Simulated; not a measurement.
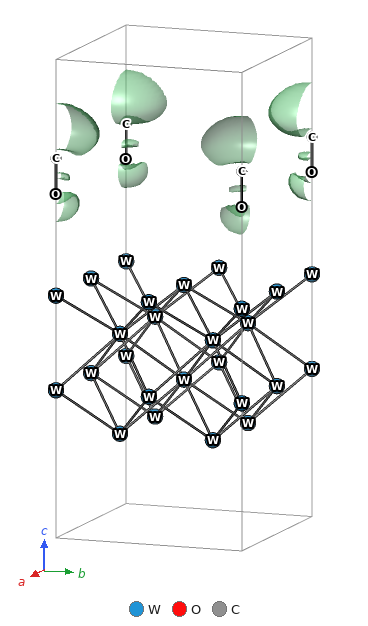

The picture shows: W16CO (slab). Isosurface of the electron localisation function at 0.8 (green), seen slightly off an axis. Only the valence region is drawn (cores and ρ < 0.01 e/Å³ removed). Sticks mark near contacts.

A point of a scan over the structure, not its minimum; not relaxed (largest force 1.8 eV/Å); PAW files of the earlier set (soft_1).

Method: DFT PBE+D3(BJ), scalar-relativistic, plane waves, PAW.

In a PAW calculation such maps are meaningful between the atoms, not at the nuclei.

**Identify the bonds, lone pairs and shells in this picture.**

The surface consists of one region between bonded C–O atoms, one lobe on C, pointing away from the bonds (lone pairs) and one lobe on O, pointing away from the bonds (lone pairs, which may merge into one lobe), counted in one cell of 18 atoms. Counts are for one cell; the picture repeats the cell along the surface. Along the contacts the grid gives the following. C–O (1.15 Å): the ELF peaks at about 0.85 between the atoms. W–W (2.64 Å): the ELF is about 0.40 at the midpoint.

Run time: the PBE+D3(BJ) single point behind this (18 atoms in its input) took 70 s on 4 threads of Arm Neoverse N1, with a peak memory of 2.5 GiB. Command: `dft run input.yaml --threads 4 --pin off --max-ram 12288MiB --backend cpu --events-out ev --progress --plain --runs-dir out`. The host was shared, and the program was a development build.
